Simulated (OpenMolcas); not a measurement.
# Mo²⁺ among point charges: CASSCF and CASPT2 levels and susceptibility

Aim: the splitting of the states of Mo²⁺ in the field of 4 point charges, its lowest levels with spin-orbit coupling and its magnetic susceptibility.

Program: OpenMolcas 26.06. Level of theory: state-averaged CASSCF and CASPT2, spin-orbit coupling by RASSI with atomic mean-field integrals. These are calculated values, not measurements, unless marked.

### Step 1. The atom as given

- Species: Mo²⁺ (molybdenum, Z = 42, 40 electrons)
- Basis: ANO-RCC-VDZP [6s5p3d1f], 43 functions
- Scalar Hamiltonian: DKH2, point nucleus
- Inactive shells: 1s 2s 2p 3s 3p 3d 4s 4p
- Active space: 4 electrons in 5 orbitals (4d)
- Some configurations of this space: 4d⁴
- Orbitals: optimised for each spin and parity, averaged over all roots

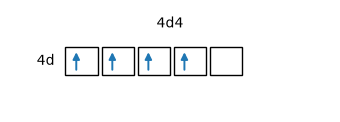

Outer shells as boxes.

The ion sits among 4 point charges of -1.5 e arranged as a tetrahedron (Td), 2.12 Å from the ion.

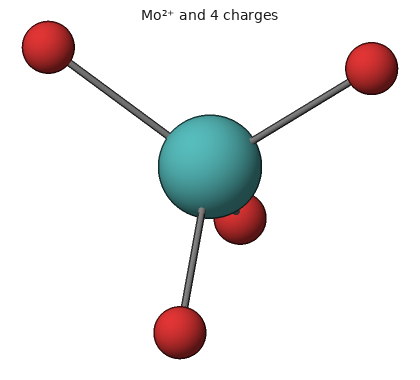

The ion and the point charges (red).

The work runs as a chain of OpenMolcas steps in one folder; each step below is one input file. Labels, J, g values, rates, χT and fits are worked out afterwards by a script from the matrices that RASSI stores.

### Step 2. Basis and integrals

a.inp reads:

```
&GATEWAY
Coord
1

Mo 0.0 0.0 0.0
Basis=ANO-RCC-VDZP
Group=NoSym
NoMove
AngMom=0.0 0.0 0.0
AMFI
XField
4 Angstrom 0
1.223983 1.223983 1.223983 -1.500000
1.223983 -1.223983 -1.223983 -1.500000
-1.223983 1.223983 -1.223983 -1.500000
-1.223983 -1.223983 1.223983 -1.500000
&SEWARD
```

Run with:

```console
> OMP_NUM_THREADS=1 MOLCAS_MEM=1689 MOLCAS_PROJECT=a pymolcas a.inp > a.log
```

Log:

```text
Basis set label: MO.ANO-RCC...6S5P3D1F.

      Electronic valence basis set:
      ------------------
      Associated Effective Charge  42.000000 au
      Associated Actual Charge     42.000000 au
      Nuclear Model: Point charge

      Shell  nPrim  nBasis  Cartesian Spherical Contaminant
         s      21       6        X
         p      18       5        X
         d      13       3                 X
         f       6       1                 X
                  Relativistic Douglas-Kroll-Hess integrals:
                    - DKH order of Hamiltonian: 2
                    - DKH order of Properties : 0
                  Atomic mean-field integrals
```

### Step 3. Reference wave functions, quintets, 5 roots

a.inp reads:

```
&RASSCF
FileOrb=start.orb
Symmetry=1
Spin=5
nActEl=4 0 0
Inactive=18
Ras2=5
CIRoot=5 5 1
SDav=5
CIMx=300
Iter=120 100
PrWF=0.3
OrbListing=Nothing
MaxOrb=0
>>> COPY $Project.JobIph JOB001
```

start.orb holds the contracted functions of the basis, ordered by shell, or the orbitals of the step before.

Log (excerpt; [...] marks lines left out):

```text
[...]
      Number of active orbitals                  5
[...]
      Spin quantum number                      2.0
[...]
      Active orbitals                            5
[...]
      Number of CSFs                             5
      Number of root(s) required                 5
[...]
      Convergence after 11 iterations
[...]
      Natural orbitals and occupation numbers for root  1
      sym 1:   0.000000   1.000000   1.000000   1.000000   1.000000
      Natural orbitals and occupation numbers for root  2
      sym 1:   1.000000   0.000000   1.000000   1.000000   1.000000
      Natural orbitals and occupation numbers for root  3
      sym 1:   1.000000   1.000000   1.000000  -0.000000   1.000000
::    RASSCF root number  1 Total energy:  -4047.94274148
::    RASSCF root number  2 Total energy:  -4047.94274148
::    RASSCF root number  3 Total energy:  -4047.94274148
::    RASSCF root number  4 Total energy:  -4047.92946632
::    RASSCF root number  5 Total energy:  -4047.92946632
```

### Step 4. CASSCF: triplets, 45 roots

a.inp reads:

```
&RASSCF
FileOrb=start.orb
Symmetry=1
Spin=3
nActEl=4 0 0
Inactive=18
Ras2=5
CIRoot=45 45 1
SDav=45
CIMx=300
Iter=120 100
PrWF=0.3
OrbListing=Nothing
MaxOrb=0
>>> COPY $Project.JobIph JOB002
```

Log (excerpt; [...] marks lines left out):

```text
[...]
      Number of active orbitals                  5
[...]
      Spin quantum number                      1.0
[...]
      Active orbitals                            5
[...]
      Number of CSFs                            45
      Number of root(s) required                45
[...]
      Convergence after 10 iterations
[...]
      Natural orbitals and occupation numbers for root  1
      sym 1:   0.903094   0.153082   1.831273   0.140583   0.971969
      Natural orbitals and occupation numbers for root  2
      sym 1:   0.134816   0.330544   1.625322   0.725965   1.183352
      Natural orbitals and occupation numbers for root  3
      sym 1:   1.611478   0.713010   0.135471   0.342357   1.197683
::    RASSCF root number  1 Total energy:  -4047.88394528
::    RASSCF root number  2 Total energy:  -4047.88394528
::    RASSCF root number  3 Total energy:  -4047.88394528
[...]
::    RASSCF root number 27 Total energy:  -4047.84603128
::    RASSCF root number 28 Total energy:  -4047.84603128
::    RASSCF root number 29 Total energy:  -4047.84603128
::    RASSCF root number 30 Total energy:  -4047.84535409
```

### Step 5. CASSCF: singlets, 50 roots

a.inp reads:

```
&RASSCF
FileOrb=start.orb
Symmetry=1
Spin=1
nActEl=4 0 0
Inactive=18
Ras2=5
CIRoot=50 50 1
SDav=50
CIMx=300
Iter=120 100
PrWF=0.3
OrbListing=Nothing
MaxOrb=0
>>> COPY $Project.JobIph JOB003
```

Log (excerpt; [...] marks lines left out):

```text
[...]
      Number of active orbitals                  5
[...]
      Spin quantum number                      0.0
[...]
      Active orbitals                            5
[...]
      Number of CSFs                            50
      Number of root(s) required                50
[...]
      Convergence after  9 iterations
[...]
      Natural orbitals and occupation numbers for root  1
      sym 1:   1.888037   0.074642   0.074642   0.074642   1.888037
      Natural orbitals and occupation numbers for root  2
      sym 1:   1.886553   0.057089   0.998435   0.058005   0.999918
      Natural orbitals and occupation numbers for root  3
      sym 1:   1.665487   0.298298   0.056960   0.758092   1.221164
::    RASSCF root number  1 Total energy:  -4047.86430612
::    RASSCF root number  2 Total energy:  -4047.85502503
::    RASSCF root number  3 Total energy:  -4047.85502503
[...]
::    RASSCF root number 27 Total energy:  -4047.80573744
::    RASSCF root number 28 Total energy:  -4047.80573744
::    RASSCF root number 29 Total energy:  -4047.79735789
::    RASSCF root number 30 Total energy:  -4047.79199050
```

### Step 6. State interaction with spin-orbit coupling

a.inp reads:

```
&RASSI
NrOfJobIphs=3 5 45 50
1 2 3 4 5
1 2 3 4 5 6 7 8 9 10 11 12 13 14 15 16 17 18 19 20 21 22 23 24 25 26 27
28 29 30 31 32 33 34 35 36 37 38 39 40 41 42 43 44 45
1 2 3 4 5 6 7 8 9 10 11 12 13 14 15 16 17 18 19 20 21 22 23 24 25 26 27
28 29 30 31 32 33 34 35 36 37 38 39 40 41 42 43 44 45 46 47 48 49 50
IphNames
JOB001
JOB002
JOB003
EJob
SpinOrbit
DIPRint=1.0
SOCoupling=1000.0
Subsets=2
Property=9
'ANGMOM' 1 'ANGMOM' 2 'ANGMOM' 3 'MLTPL  1' 1 'MLTPL  1' 2 'MLTPL  1' 3
'AMFI' 1 'AMFI' 2 'AMFI' 3
SOProperty=3
'ANGMOM' 1 'ANGMOM' 2 'ANGMOM' 3
```

Log (excerpt; [...] marks lines left out):

```text
SPIN-FREE ENERGIES:
  (Shifted by EMIN (a.u.) =      -4047.9427414816)
 SF State       Relative EMIN(au)   Rel lowest level(eV)    D:o, cm**(-1)      L_eff
     1             0.0000000000        0.0000000000              0.0000         1.9
     2             0.0000000000        0.0000000000              0.0000         1.9
     3             0.0000000000        0.0000000000              0.0000         1.9
     4             0.0132751626        0.3612355778           2913.5614         2.0
     5             0.0132751626        0.3612355778           2913.5614         2.0
     6             0.0587961998        1.5999261036          12904.2743         4.1
     7             0.0587961998        1.5999261036          12904.2743         4.1
     8             0.0587961998        1.5999261036          12904.2743         4.1
     9             0.0635422688        1.7290732199          13945.9160         4.6
    10             0.0635422688        1.7290732199          13945.9160         4.6
[...]
Eigenvalues of complex Hamiltonian:
   -----------------------------------
  (Shifted by EMIN (a.u.) =      -4047.9427414816)
 SO State       Relative EMIN(au)   Rel lowest level(eV)    D:o, cm**(-1)     J-value
     1            -0.0030793722        0.0000000000              0.0000         1.1
     2            -0.0024780522        0.0163627525            131.9745         1.5
     3            -0.0024780522        0.0163627525            131.9745         1.5
     4            -0.0024780522        0.0163627525            131.9745         1.4
     5            -0.0018540794        0.0333419159            268.9207         1.9
     6            -0.0018540794        0.0333419159            268.9207         1.9
     7            -0.0018540794        0.0333419159            268.9207         1.5
     8            -0.0002325402        0.0774662463            624.8074         2.2
     9            -0.0002325402        0.0774662463            624.8074         2.2
    10             0.0001928830        0.0890426017            718.1770         2.7
    11             0.0001928830        0.0890426017            718.1770         2.3
[...]
```

These steps: 21 s of run time, 1 thread of Arm Neoverse V2, shared host.

Spin-free states, with their symmetry labels:

```
state  degeneracy  E (cm-1)  free-ion L (%)
  5T2           3         0         D (100)
   5E           2      2914         D (100)
  3T1           3     12904          H (67)
  3T2           3     13946          H (84)
  3T1           3     15273          H (67)
   3E           2     15850          H (71)
  3T2           3     16687          G (69)
  1A1           1     17215          I (50)
  3T1           3     17304          P (62)
  3T1           3     18294          G (39)
  3T2           3     18512          F (69)
   3E           2     18969          G (70)
  1T1           3     19252          I (70)
  3A2           1     19531         F (100)
  1T2           3     21155          I (96)
  3T1           3     21225          G (53)
  3A1           1     21374         G (100)
   1E           2     22091          G (61)
  1A1           1     22695          I (46)
  3T2           3     22911          D (96)
  1T2           3     23695          I (80)
  1A2           1     23844          I (95)
  1T1           3     24289          G (70)
   3E           2     25343          D (94)
```

With spin-orbit coupling:

```json
{"E (cm-1)": "0.0", "Degeneracy": "1", "Label": "A1", "2S+1": "5"}
{"E (cm-1)": "132.0", "Degeneracy": "3", "Label": "T1", "2S+1": "5"}
{"E (cm-1)": "268.9", "Degeneracy": "3", "Label": "T2", "2S+1": "5"}
{"E (cm-1)": "624.8", "Degeneracy": "2", "Label": "E", "2S+1": "5"}
{"E (cm-1)": "718.2", "Degeneracy": "3", "Label": "T1", "2S+1": "5"}
{"E (cm-1)": "1025", "Degeneracy": "3", "Label": "T2", "2S+1": "5"}
{"E (cm-1)": "3527", "Degeneracy": "1", "Label": "A2", "2S+1": "5"}
{"E (cm-1)": "3572", "Degeneracy": "3", "Label": "T2", "2S+1": "5"}
{"E (cm-1)": "3613", "Degeneracy": "2", "Label": "E", "2S+1": "5"}
{"E (cm-1)": "3644", "Degeneracy": "3", "Label": "T1", "2S+1": "5"}
{"E (cm-1)": "3673", "Degeneracy": "1", "Label": "A1", "2S+1": "5"}
{"E (cm-1)": "12548", "Degeneracy": "1", "Label": "A1", "2S+1": "3"}
{"E (cm-1)": "13276", "Degeneracy": "3", "Label": "T1", "2S+1": "3"}
{"E (cm-1)": "13495", "Degeneracy": "2", "Label": "E", "2S+1": "3"}
{"E (cm-1)": "13674", "Degeneracy": "3", "Label": "T2", "2S+1": "3"}
{"E (cm-1)": "14293", "Degeneracy": "3", "Label": "T1", "2S+1": "3"}
{"E (cm-1)": "14586", "Degeneracy": "2", "Label": "E", "2S+1": "3"}
{"E (cm-1)": "14602", "Degeneracy": "3", "Label": "T2", "2S+1": "3"}
{"E (cm-1)": "14632", "Degeneracy": "1", "Label": "A2", "2S+1": "3"}
{"E (cm-1)": "15584", "Degeneracy": "3", "Label": "T1", "2S+1": "3"}
{"E (cm-1)": "15619", "Degeneracy": "3", "Label": "T2", "2S+1": "3"}
{"E (cm-1)": "15683", "Degeneracy": "2", "Label": "E", "2S+1": "3"}
{"E (cm-1)": "15937", "Degeneracy": "1", "Label": "A1", "2S+1": "3"}
{"E (cm-1)": "16327", "Degeneracy": "3", "Label": "T2", "2S+1": "3"}
```

The table of states holds 24 of 43 computed; the rest, higher up, is left out.

Powder χT (cm³ K/mol): 0.03 at 2 K, 0.07 at 5 K, 0.14 at 10 K, 0.27 at 20 K, 0.67 at 50 K, 1.12 at 100 K, 1.35 at 150 K, 1.52 at 200 K, 1.65 at 250 K, 1.76 at 300 K.

A ligand-field fit to the states below 45000 cm-1 gives 10Dq = -2911 cm-1, B = 671 cm-1 and C = 2894 cm-1 (C/B = 4.31), with a deviation of 299 cm-1.

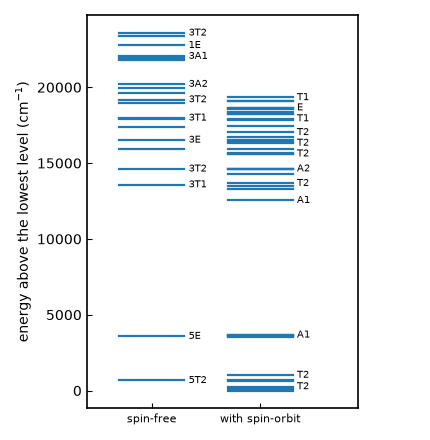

The states in the field without (left) and with (right) spin-orbit coupling.

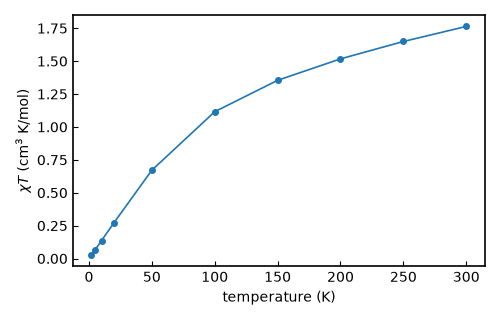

χT against temperature.

Orbitals of the lowest block (energies include the constant potential of the surroundings):

```csv
shell,space,energy (hartree),mean occupation,⟨r²⟩ (bohr²)
1s,inactive,-737.9380,2.000,0.00163
2s,inactive,-106.3674,2.000,0.0277
2p,inactive,-94.8226,6.000,0.0219
3s,inactive,-18.6812,2.000,0.208
3p,inactive,-14.7837,6.000,0.213
3d,inactive,-8.4247,10.000,0.206
4s,inactive,-2.1571,2.000,1.40
4p,inactive,-1.0007,6.000,1.73
4d,RAS2,,4.000,4.13
```

[end of part 1 of 2]
